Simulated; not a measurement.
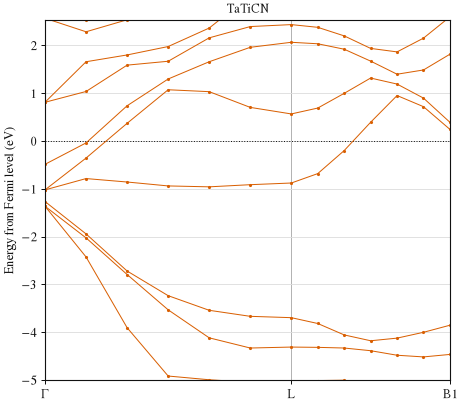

Band structure. Energies are counted from the Fermi level.

The material is TaTiCN, space group R3m, 4 atoms in the primitive cell, strain z of −0.04; a = 3.093 Å, c = 14.644 Å (hexagonal axes).

Level of theory: PBEsol, all-electron LAPW, no spin polarisation, no spin-orbit coupling, 10×10×10 k mesh, Fermi-Dirac smearing of 0.05 eV.

### Metal, semiconductor or insulator?

A metal: 3 bands cross the Fermi level along this path.

### On which lines of the path do bands cross the Fermi level?

Bands cross the Fermi level on every line of the path.

Spin-orbit coupling is left out, which matters for Ta. The cell is at 3 GPa in this functional. The cell comes from a database of computed structures, and whether it is the stable form of this composition wasn't checked. Bands are joined in order of energy, so crossings between the computed points show as kinks or gaps. In reduced coordinates of the cell that was run, L is (0.5, 0, 0) and B1 is (0.5, 0.189, −0.189).

The PBEsol band structure behind this (4 atoms in its input) took 76 s (wall time) on 2 threads of Arm Neoverse V2, with a peak memory of 0.75 GiB. Command: `dft run input.yaml --threads 2 --pin off --max-ram 8192MiB --backend cpu --events-out ev --progress --plain --runs-dir out`. The host was shared with other jobs. The program was a development build.
